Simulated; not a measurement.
**Cr2CdS4: which magnetic order is lowest**

Aim: find out whether Cr2CdS4 carries moments, and which collinear order costs least.

Program: an electronic-structure code. Level of theory: PBE with U = 3.5 eV on Cr d; plane-wave spin-polarised DFT, collinear, default PAW files, self-consistent single point. Results are calculated unless marked as measured.

## (1) The starting structure

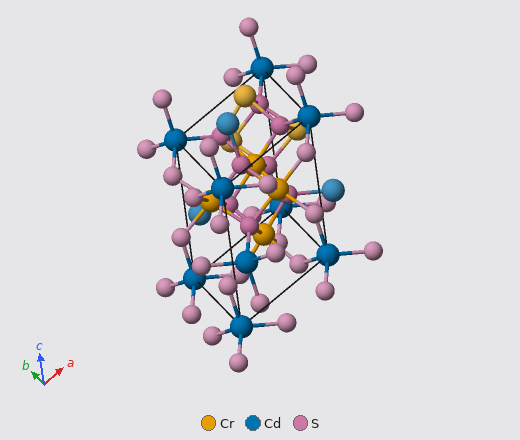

The starting structure, seen slightly off an axis (chromium orange, cadmium blue, sulfur pink). Some periodic images of atoms are drawn too.

## (2) Order 1, typed as ferro ++++

The first start has every moment pointing the same way.

File input.yaml:

```yaml
crystal:
  lattice:
    - [0.0, 5.1087, 5.1087]
    - [5.1087, 0.0, 5.1087]
    - [5.1087, 5.1087, 0.0]
  atoms:
    - { symbol: Cr, position: [0.625, 0.625, 0.625], spin: 3.0 }
    - { symbol: Cr, position: [0.125, 0.625, 0.625], spin: 3.0 }
    - { symbol: Cr, position: [0.625, 0.625, 0.125], spin: 3.0 }
    - { symbol: Cr, position: [0.625, 0.125, 0.625], spin: 3.0 }
    - { symbol: Cd, position: [0.0, 0.0, 0.0] }
    - { symbol: Cd, position: [0.25, 0.25, 0.25] }
    - { symbol: S, position: [0.3893, 0.3893, 0.3893] }
    - { symbol: S, position: [0.4179, 0.8607, 0.8607] }
    - { symbol: S, position: [0.3893, 0.3893, 0.8321] }
    - { symbol: S, position: [0.8607, 0.4179, 0.8607] }
    - { symbol: S, position: [0.8321, 0.3893, 0.3893] }
    - { symbol: S, position: [0.8607, 0.8607, 0.8607] }
    - { symbol: S, position: [0.3893, 0.8321, 0.3893] }
    - { symbol: S, position: [0.8607, 0.8607, 0.4179] }
magnetization:
  spin_polarized: true
kpoints:
  mp_grid: { grid: [6, 6, 6] }
hamiltonian:
  xc: pbe
  hubbard: { sites: [{ species: Cr, l: d, u_eff: 3.5 }] }
scf:
  occupations: { method: fermi_dirac, width: 0.1 }
checkpoint:
  write: ground.run
  compress: false
  write_wavefunctions: false
  write_every: 100000
```

The run is started by

```
dft run input.yaml --threads 8 --pin off --max-ram 15360MiB --backend cpu --events-out ev --progress --plain --runs-dir out
```

Numbers of over 12 decimals in the logs are rounded to 6 here.

Output:

```text
Cr: projections on atomic orbitals take those of the free atom [Ne] 3s2 3p6 3d5 4s1, of charge +0.00 (hamiltonian.pseudopotentials.projection_atoms); the dataset's partial waves leave at most 7.0e-7 of an orbital's norm unspanned inside its sphere
Cd: projections on atomic orbitals take those of the free atom [Ar 3d10] 4s2 4p6 4d10 5s2, of charge +0.00 (hamiltonian.pseudopotentials.projection_atoms); the dataset's partial waves leave at most 1.3e-5 of an orbital's norm unspanned inside its sphere
S: projections on atomic orbitals take those of the free atom [Ne] 3s2 3p4, of charge +0.00 (hamiltonian.pseudopotentials.projection_atoms); the dataset's partial waves leave at most 1.6e-7 of an orbital's norm unspanned inside its sphere
Engine: dft, aarch64-unknown-linux-gnu
Pseudopotentials: kind: paw
Pseudopotential: Cr, paw, valence charge 14, recommended cutoff 420 eV (normal), Cr.paw
Pseudopotential: Cd, paw, valence charge 20, recommended cutoff 420 eV (normal), Cd.paw
Pseudopotential: S, paw, valence charge 6, recommended cutoff 420 eV (normal), S.paw
Functional definition: PBE
  parameter kappa = 0.804
  parameter beta = 0.066725
  exchange = pbe_x(kappa = kappa, mu = beta*pi^2/3)
  correlation = pbe_c(beta = beta)
Crystal: 14 atoms, lattice volume = 266.662 Å³
Basis set: ecut = 420 eV, 5161 PW (Γ)
Bands: 94, of which v1, the nominal top of the filled ones, is band 72 counted from 1 (71 counted from 0)
Symmetry: 48 space group operations
Space group: Fd-3m (ITA 227), of the structure as read, at distance tolerance 6.4e-5 Å
Magnetic group: BNS 227.128 (UNI 1630), of the structure as read, at distance tolerance 6.4e-5 Å
k-points: 16 of 216
Non-local potential: Cr, projectors of the file, l = 0: 3, l = 1: 2, l = 2: 3, l = 3: 1
Non-local potential: Cd, projectors of the file, l = 0: 3, l = 1: 2, l = 2: 2, l = 3: 1
Non-local potential: S, projectors of the file, l = 0: 2, l = 1: 2, l = 2: 2
PAW form: soft (Blöchl's): semilocal exchange-correlation on the pseudo side does not see the compensation charge
PAW one-centre angular grid: Cr, 590 points (default); XC on 64 Gauss nodes
PAW one-centre angular grid: Cd, 590 points (default); XC on 64 Gauss nodes
PAW one-centre angular grid: S, 110 points (default); XC on 64 Gauss nodes
Initial density: superposition of atomic densities (chi_scale 0.1, normalization cell, long waves kept (reshape's long-wave potential 0.03 eV rms))
Starting moments: Σ|m| = 12 μB on 4 of 14 sites
Initial wavefunctions: pseudopotential atomic-orbital guess
Functional: x = pbe(κ = 0.804, μ = 0.219515), c = pbe(β = 0.066725)
SCF iter   1: F=—  HF=-37235.638265 eV  |F-HF|=—  |Δ(HF+E_count)|=         —  Δρ=3.72e-2 (↑3.72e-2 ↓3.11e-2)  dr2=8.08e0  dr2_m=9.29e-1  M=12.000 μB ∫|m|=14.577 μB  β_m=1.00  ethr=3.10e-3  ⟨swp⟩=6.6  Hψ=11278  notcnv=0  defer=9
preconditioner: auto → Resta (q_TF=auto, 2.462 Å⁻¹)  ε∞=6.2  [insulator: Δε(μ)=0.670 eV  Ē_g=9.759 eV  σ=0.100 eV  W_gap=0.90  n_scr=64 (ndim 8)  ℏωp=22.3 eV  f_vac=0.001  D(μ)=0.18/eV (n_scr^D=0)  ε∞_Penn≈6.2]
spin=Collinear: Resta preconditioning applied to the charge; magnetization (m = ρ↑ − ρ↓) channel mixes plain (no charge-response kernel on spin).
SCF iter   2: F=—  HF=-37237.230604 eV  |F-HF|=—  |Δ(HF+E_count)|=    1.59e0  Δρ=1.71e-2 (↑1.37e-2 ↓1.71e-2)  dr2=1.74e0  dr2_m=1.28e-1  M=12.000 μB ∫|m|=15.732 μB  β_m=1.00  ethr=3.10e-3  ⟨swp⟩=2.0  Hψ=5444  notcnv=0  defer=266
SCF iter   3: F=—  HF=-37237.519698 eV  |F-HF|=—  |Δ(HF+E_count)|=   2.89e-1  Δρ=8.22e-3 (↑8.22e-3 ↓8.10e-3)  dr2=6.06e-1  dr2_m=4.92e-3  M=12.000 μB ∫|m|=15.922 μB  β_m=1.00  ethr=1.21e-3  ⟨swp⟩=2.4  Hψ=3495  notcnv=0  defer=268
SCF iter   4: F=—  HF=-37237.797676 eV  |F-HF|=—  |Δ(HF+E_count)|=   2.78e-1  Δρ=2.53e-3 (↑2.53e-3 ↓2.44e-3)  dr2=5.49e-2  dr2_m=3.27e-4  M=12.000 μB ∫|m|=15.900 μB  β_m=0.30  ethr=4.21e-4  ⟨swp⟩=2.3  Hψ=4651  notcnv=0  defer=269
SCF iter   5: F=—  HF=-37238.022231 eV  |F-HF|=—  |Δ(HF+E_count)|=   2.25e-1  Δρ=1.35e-3 (↑1.35e-3 ↓1.08e-3)  dr2=9.86e-3  dr2_m=1.69e-3  M=12.000 μB ∫|m|=15.783 μB  β_m=0.30  ethr=3.82e-5  ⟨swp⟩=2.3  Hψ=5164  notcnv=0  defer=279
Mixer restart at iter 5: flushing history
spin-set hold released at iteration 5 (site moments contracting): the magnetisation degrees of freedom join the quasi-Newton model from the next iteration; the mixer history was flushed
SCF iter   6: F=—  HF=-37238.147824 eV  |F-HF|=—  |Δ(HF+E_count)|=   1.26e-1  Δρ=1.65e-3 (↑1.65e-3 ↓9.75e-4)  dr2=8.26e-3  dr2_m=3.10e-3  M=12.000 μB ∫|m|=15.684 μB  β_m=0.65  ethr=6.85e-6  ⟨swp⟩=2.0  Hψ=3552  notcnv=0  defer=279
SCF iter   7: F=—  HF=-37238.312143 eV  |F-HF|=—  |Δ(HF+E_count)|=   1.64e-1  Δρ=1.34e-3 (↑9.15e-4 ↓1.34e-3)  dr2=1.87e-3  dr2_m=2.63e-3  M=12.000 μB ∫|m|=15.327 μB  β_m=0.81  ethr=5.74e-6  ⟨swp⟩=2.6  Hψ=5666  notcnv=0  defer=275
SCF iter   8: F=—  HF=-37238.319065 eV  |F-HF|=—  |Δ(HF+E_count)|=   6.92e-3  Δρ=2.01e-3 (↑2.01e-3 ↓3.46e-4)  dr2=9.29e-3  dr2_m=3.21e-3  M=12.000 μB ∫|m|=15.188 μB  β_m=0.91  ethr=1.30e-6  ⟨swp⟩=2.2  Hψ=5597  notcnv=0  defer=274
SCF iter   9: F=—  HF=-37238.321373 eV  |F-HF|=—  |Δ(HF+E_count)|=   2.31e-3  Δρ=3.19e-4 (↑3.19e-4 ↓2.99e-4)  dr2=1.11e-3  dr2_m=1.11e-5  M=12.000 μB ∫|m|=15.074 μB  β_m=0.85  ethr=1.30e-6  ⟨swp⟩=2.2  Hψ=5302  notcnv=0  defer=273
SCF iter  10: F=—  HF=-37238.321255 eV  |F-HF|=—  |Δ(HF+E_count)|=   1.18e-4  Δρ=7.30e-5 (↑7.05e-5 ↓7.30e-5)  dr2=3.95e-5  dr2_m=6.12e-7  M=12.000 μB ∫|m|=15.045 μB  β_m=0.75  ethr=7.72e-7  ⟨swp⟩=2.4  Hψ=4573  notcnv=0  defer=273
SCF iter  11: F=—  HF=-37238.321246 eV  |F-HF|=—  |Δ(HF+E_count)|=   9.30e-6  Δρ=1.88e-5 (↑1.88e-5 ↓8.79e-6)  dr2=9.27e-7  dr2_m=1.96e-7  M=12.000 μB ∫|m|=15.039 μB  β_m=0.87  ethr=2.74e-8  ⟨swp⟩=2.0  Hψ=4707  notcnv=0  defer=277
SCF iter  12: F=—  HF=-37238.321247 eV  |F-HF|=—  |Δ(HF+E_count)|=   7.45e-7  Δρ=8.40e-6 (↑8.40e-6 ↓3.66e-6)  dr2=3.32e-7  dr2_m=2.18e-8  M=12.000 μB ∫|m|=15.038 μB  β_m=0.94  ethr=6.44e-10  ⟨swp⟩=2.0  Hψ=4049  notcnv=0  defer=277
SCF iter  13: F=-37238.321247 eV  HF=-37238.321247 eV  |F-HF|=4.36e-9  |Δ(HF+E_count)|=   2.41e-8  Δρ=1.17e-6 (↑1.17e-6 ↓9.91e-7)  dr2=1.33e-8  dr2_m=3.62e-10  M=12.000 μB ∫|m|=15.038 μB  ethr=6.94e-11  ⟨swp⟩=1.0  Hψ=6800  notcnv=0
SCF 1 converged in 13 iterations: F = -37238.321247 eV  dr2 = 1.33e-8
  greatest PAW one-centre occupation: 1.000 electrons in one spin orbital (limit 2), on the Cd atom at site 5 (counted from 0), in its partial waves of l = 0
SCF converged after 13 iterations
Magnetization: 12.0002 μB (78.0001 up, 65.9999 down)
Absolute magnetization: 15.0388 μB (∫|ρ↑−ρ↓|, with the PAW one-centre terms)
Spin contamination: 0.6005 ħ² per cell (⟨S²⟩ above its minimum at these occupations)
Per-site moments (μB) at R_I (Å): [(2.942355, 0.997049), (2.942355, 0.997049), (2.942355, 0.997049), (2.942355, 0.997049), (-0.00131915, 1.016895), (-0.00131915, 1.016895), (-0.144048, 0.997049), (-0.144048, 0.997049), (-0.144048, 0.997049), (-0.144048, 0.997049), (-0.144048, 0.997049), (-0.144048, 0.997049), (-0.144048, 0.997049), (-0.144048, 0.997049)]
Free energy (F): -37238.321247 eV
Harris-Foulkes:  -37238.321247 eV  (|F-HF|=4.36e-9)
Internal energy: -37238.319684 eV  (E = F + TS)
E sigma→0 (E₀):  -37238.320466 eV
Entropy (-TS):   -0.001563 eV (-0.112 meV/atom)
Fermi energy:    9.106416 eV
--- Per-component energies (eV) ---
  E_band       = -2036.902930
  E_kinetic    = 3235.655736
  E_local      = -16184.789029  (includes V_loc(G=0)·N_el)
  E_nonlocal   = 619.635369
  E_hartree    = 7124.229299
  E_xc         = -1689.192704
  E_vxc        = -1855.308273  (∫ρ·V_xc dr)
  E_hubbard    = 7.514138  (on-site DFT+U / exact-exchange correction)
  E_vhub       = -17.598994  (the Hubbard potential's part of the band-sum identity)
  E_paw        = -17755.868648  (= ΣΔE_a)
  E_vpaw       = -2082.950916  (= ΣTr[D̂ρ^β])
  E_aug_tail   = 0.001598  (compensation charges beyond the density's cutoff)
  E_ewald      = -12595.505444
  E_smearing   = -0.001563  (= −TS)
  E_closure    = -0.000000  (closes the sum)
  Σ components = -37238.321247   (vs F -37238.321247, Δ=0.00e0)
Occupation matrices written to <dir>
```

Run time: 10 s. Hardware: 8 threads of Arm Neoverse V2, shared host; peak memory 1.8 GiB; 65 s of CPU time.

The column dr2 measures how far the density is from self-consistency, as an energy; F and HF (Harris–Foulkes) agree once it is small.

Site moment by atom:

```tsv
atom	site moment (μB)
Cr1	2.94
Cr2	2.94
Cr3	2.94
Cr4	2.94
Cd5	0.00
Cd6	0.00
S7	-0.14
S8	-0.14
S9	-0.14
S10	-0.14
S11	-0.14
S12	-0.14
S13	-0.14
S14	-0.14
```

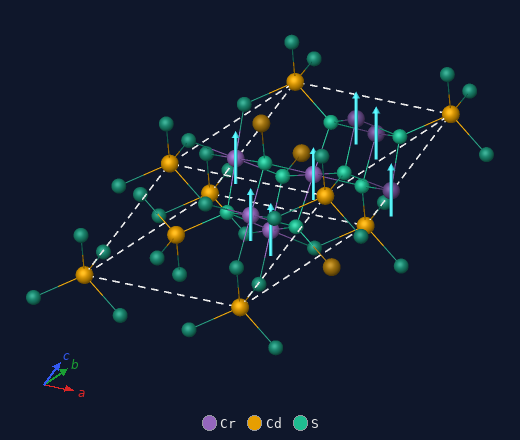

Site moment as arrows, the longest 2.94 μB. Up and down stand for the sign. Arrows give size and sign along the axis of quantisation, drawn up and down the page. Some periodic images of atoms are drawn too.

The run ends ferromagnetic, with moments up to 2.94 μB.

## (3) Start 2: antiferro ++−−

Now an order with opposed moments, at the same cutoff and smearing.

To compare like with like, the orbital state of the lowest run so far is carried over.

File input.yaml:

```yaml
crystal:
  lattice:
    - [0.0, 5.1087, 5.1087]
    - [5.1087, 0.0, 5.1087]
    - [5.1087, 5.1087, 0.0]
  atoms:
    - { symbol: Cr, position: [0.625, 0.625, 0.625], spin: 3.0 }
    - { symbol: Cr, position: [0.125, 0.625, 0.625], spin: 3.0 }
    - { symbol: Cr, position: [0.625, 0.625, 0.125], spin: -3.0 }
    - { symbol: Cr, position: [0.625, 0.125, 0.625], spin: -3.0 }
    - { symbol: Cd, position: [0.0, 0.0, 0.0] }
    - { symbol: Cd, position: [0.25, 0.25, 0.25] }
    - { symbol: S, position: [0.3893, 0.3893, 0.3893] }
    - { symbol: S, position: [0.4179, 0.8607, 0.8607] }
    - { symbol: S, position: [0.3893, 0.3893, 0.8321] }
    - { symbol: S, position: [0.8607, 0.4179, 0.8607] }
    - { symbol: S, position: [0.8321, 0.3893, 0.3893] }
    - { symbol: S, position: [0.8607, 0.8607, 0.8607] }
    - { symbol: S, position: [0.3893, 0.8321, 0.3893] }
    - { symbol: S, position: [0.8607, 0.8607, 0.4179] }
magnetization:
  spin_polarized: true
kpoints:
  mp_grid: { grid: [6, 6, 6] }
hamiltonian:
  xc: pbe
  hubbard:
    occupation_matrices:
      a0_more:
        matrix:
          - [0.5145, 0.0008, 0.0008, 0.0, 0.0016]
          - [0.0008, 0.9864, -0.0013, 0.0014, 0.0013]
          - [0.0008, -0.0013, 0.9864, -0.0014, 0.0013]
          - [0.0, 0.0014, -0.0014, 0.5145, 0.0]
          - [0.0016, 0.0013, 0.0013, 0.0, 0.9864]
      a0_less:
        matrix:
          - [0.2554, -0.0029, -0.0029, 0.0, -0.0057]
          - [-0.0029, 0.054, 0.0011, -0.0049, -0.0011]
          - [-0.0029, 0.0011, 0.054, 0.0049, -0.0011]
          - [0.0, -0.0049, 0.0049, 0.2554, 0.0]
          - [-0.0057, -0.0011, -0.0011, 0.0, 0.054]
      a1_more:
        matrix:
          - [0.5145, -0.0008, 0.0008, 0.0, -0.0016]
          - [-0.0008, 0.9864, 0.0013, -0.0014, 0.0013]
          - [0.0008, 0.0013, 0.9864, -0.0014, -0.0013]
          - [0.0, -0.0014, -0.0014, 0.5145, 0.0]
          - [-0.0016, 0.0013, -0.0013, 0.0, 0.9864]
      a1_less:
        matrix:
          - [0.2554, 0.0029, -0.0029, 0.0, 0.0057]
          - [0.0029, 0.054, -0.0011, 0.0049, -0.0011]
          - [-0.0029, -0.0011, 0.054, 0.0049, 0.0011]
          - [0.0, 0.0049, 0.0049, 0.2554, 0.0]
          - [0.0057, -0.0011, 0.0011, 0.0, 0.054]
      a2_more:
        matrix:
          - [0.5145, -0.0008, -0.0008, 0.0, 0.0016]
          - [-0.0008, 0.9864, -0.0013, -0.0014, -0.0013]
          - [-0.0008, -0.0013, 0.9864, 0.0014, -0.0013]
          - [0.0, -0.0014, 0.0014, 0.5145, 0.0]
          - [0.0016, -0.0013, -0.0013, 0.0, 0.9864]
      a2_less:
        matrix:
          - [0.2554, 0.0029, 0.0029, 0.0, -0.0057]
          - [0.0029, 0.054, 0.0011, 0.0049, 0.0011]
          - [0.0029, 0.0011, 0.054, -0.0049, 0.0011]
          - [0.0, 0.0049, -0.0049, 0.2554, 0.0]
          - [-0.0057, 0.0011, 0.0011, 0.0, 0.054]
      a3_more:
        matrix:
          - [0.5145, 0.0008, -0.0008, 0.0, -0.0016]
          - [0.0008, 0.9864, 0.0013, 0.0014, -0.0013]
          - [-0.0008, 0.0013, 0.9864, 0.0014, 0.0013]
          - [0.0, 0.0014, 0.0014, 0.5145, 0.0]
          - [-0.0016, -0.0013, 0.0013, 0.0, 0.9864]
      a3_less:
        matrix:
          - [0.2554, -0.0029, 0.0029, 0.0, 0.0057]
          - [-0.0029, 0.054, -0.0011, -0.0049, 0.0011]
          - [0.0029, -0.0011, 0.054, -0.0049, -0.0011]
          - [0.0, -0.0049, -0.0049, 0.2554, 0.0]
          - [0.0057, 0.0011, -0.0011, 0.0, 0.054]
    sites:
      - { site: 0, l: d, u_eff: 3.5, starting_ns: [{ spin: up, occupation_matrix: a0_more }, { spin: down, occupation_matrix: a0_less }] }
      - { site: 1, l: d, u_eff: 3.5, starting_ns: [{ spin: up, occupation_matrix: a1_more }, { spin: down, occupation_matrix: a1_less }] }
      - { site: 2, l: d, u_eff: 3.5, starting_ns: [{ spin: up, occupation_matrix: a2_less }, { spin: down, occupation_matrix: a2_more }] }
      - { site: 3, l: d, u_eff: 3.5, starting_ns: [{ spin: up, occupation_matrix: a3_less }, { spin: down, occupation_matrix: a3_more }] }
scf:
  occupations: { method: fermi_dirac, width: 0.1 }
  lower_state_search: "off"
checkpoint:
  write: ground.run
  compress: false
  write_wavefunctions: false
  write_every: 100000
```

Output:

```text
Warning: crystal.symmetry: narrowed to the stabiliser of the occupation matrices — unitary ops 8 → 4, anti-unitary 8 → 4; lowered by the specified shells (site 0, l: d), (site 1, l: d), (site 2, l: d), (site 3, l: d); largest admitted image defect 4.4e-16, smallest excluded 1.1e-4 — at a rounding scale rather than a splitting's, so precision (not physics) most likely lowered the group: (i) a fixed point transcribed at too few decimals — re-emit the block at full precision (to 7 decimals or more, rounded to nearest) from a symmetrised source (a converged report's `n_mat` / `n_mat_spinor`) (of a frozen-density pass: [rest of the remark cut]
[...]
Crystal: 14 atoms, lattice volume = 266.662 Å³
Basis set: ecut = 420 eV, 5161 PW (Γ)
Bands: 94, of which v1, the nominal top of the filled ones, is band 72 counted from 1 (71 counted from 0)
Symmetry: 4 space group operations
k-points: 68 of 216
[...]
Starting moments: Σ|m| = 12 μB on 4 of 14 sites
[...]
SCF iter   1: F=—  HF=-37238.052192 eV  |F-HF|=—  |Δ(HF+E_count)|=         —  Δρ=4.09e-2 (↑4.09e-2 ↓4.09e-2)  dr2=1.24e1  dr2_m=1.26e0  M=0.000 μB ∫|m|=13.266 μB  β_m=1.00  ethr=3.10e-3  ⟨swp⟩=6.0  Hψ=47802  notcnv=0  defer=126
[...]
SCF iter  14: F=-37238.086732 eV  HF=-37238.086732 eV  |F-HF|=2.39e-9  |Δ(HF+E_count)|=   4.92e-8  Δρ=9.82e-7 (↑7.22e-7 ↓9.82e-7)  dr2=5.68e-9  dr2_m=5.37e-10  M=0.000 μB ∫|m|=14.264 μB  ethr=2.84e-11  ⟨swp⟩=1.0  Hψ=34104  notcnv=0
SCF 1 converged in 14 iterations: F = -37238.086732 eV  dr2 = 5.68e-9
[...]
SCF converged after 14 iterations
an eigenvalue changed by more than its tolerance at an iteration that met the thresholds in force, so the SCF went on 1 time: the last check found none over its tolerance
Magnetization: 0.0000 μB (72.0000 up, 72.0000 down)
Absolute magnetization: 14.2673 μB (∫|ρ↑−ρ↓|, with the PAW one-centre terms)
[...]
Per-site moments (μB) at R_I (Å): [(2.874203, 0.997049), (2.874203, 0.997049), (-2.874200, 0.997049), (-2.874200, 0.997049), (-1.2123913216703232e-7, 1.016895), (-1.2123913239700653e-7, 1.016895), (0.042946, 0.997049), (0.042946, 0.997049), (-0.042947, 0.997049), (-0.042947, 0.997049), (0.042946, 0.997049), (0.042946, 0.997049), (-0.042947, 0.997049), (-0.042947, 0.997049)]
Free energy (F): -37238.086732 eV
[...]
Internal energy: -37238.085682 eV  (E = F + TS)
E sigma→0 (E₀):  -37238.086207 eV
Entropy (-TS):   -0.001050 eV (-0.075 meV/atom)
Fermi energy:    9.087522 eV
[...]
--- Specified on-site occupations, and those of the state reported ---
  electrons in the specified blocks: 18.6440 specified, 18.6236 found
  site 2 (l=d) ↓: largest change of an orbital's occupation 0.0314; electrons 3.9882 specified, 3.9524 found; spectral distance 0.0311
[...]
site 0 (l=d) ↑: largest change of an orbital's occupation 0.0314; electrons 3.9882 specified, 3.9524 found; spectral distance 0.0311
[...]
Occupation matrices written to <dir>
```

Elapsed: 43 s, on 8 threads; peak memory 3.5 GiB.

Site moment by atom:

```tsv
atom	site moment (μB)
Cr1	2.87
Cr2	2.87
Cr3	-2.87
Cr4	-2.87
Cd5	0.00
Cd6	0.00
S7	0.04
S8	0.04
S9	-0.04
S10	-0.04
S11	0.04
S12	0.04
S13	-0.04
S14	-0.04
```

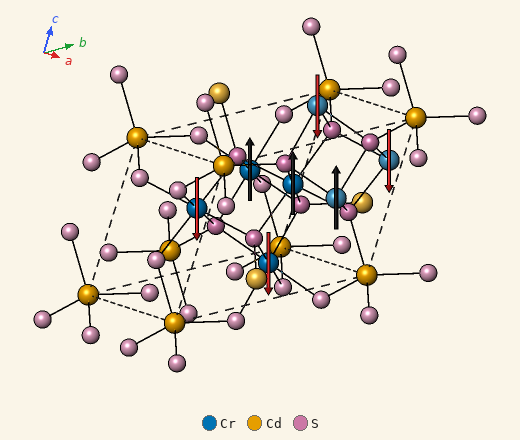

Site moment as arrows, the longest 2.87 μB. Up and down stand for the sign. Arrows give size and sign along the axis of quantisation, drawn up and down the page. The two directions have two colours. Some periodic images of atoms are drawn too.

The run ends antiferromagnetic, with moments up to 2.87 μB, 16.8 meV an atom above the first run in free energy.

(Part 1 of 2 ends here.)

[Logs and program files are shortened in this print: banners, set-up blocks, solver, clock and traceback lines can be left out without a mark of their own.]

[Logs are printed without paths, hosts, clocks, repeated set-up lines and the standing remarks that a program may print on its own settings, such as how far it seeks lower states.]

[Hosts, paths, dates, database ids (printed as entryN), source tags and the programs' standing remarks are cut or masked in the printed files.]

[Where a cell is said to come from a database of computed structures, the database is the Materials Project.]
